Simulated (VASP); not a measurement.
# V₄GeS₈: which moments are parallel?

V₄GeS₈, orthorhombic, space group Imm2 (No. 44). Collinear spins, PBE+U in VASP. Red arrows stand for moments up, blue ones for moments down; the arrows' direction in space is only a way to draw them. Other atoms are drawn small. Thin lines mark a cell that repeats in the calculation.

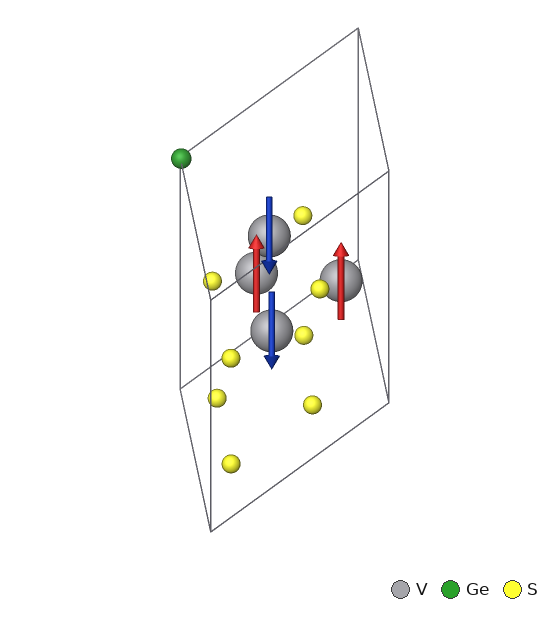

The V atoms carry 1.39 to 1.72 μB each, as VASP attributes them to the atoms. Counted once each, as many moments point up as down, so the order is antiferromagnetic. Whether this order is the lowest in energy takes runs of other orders to tell.

Run time: 12 min on 4 MPI ranks of AMD EPYC 7R43 (Zen 3), shared host (VASP, SCF, PBE+U, spin-polarised, V4GeS8, 13 atoms, k-mesh 6×6×6, cutoff 380 eV).
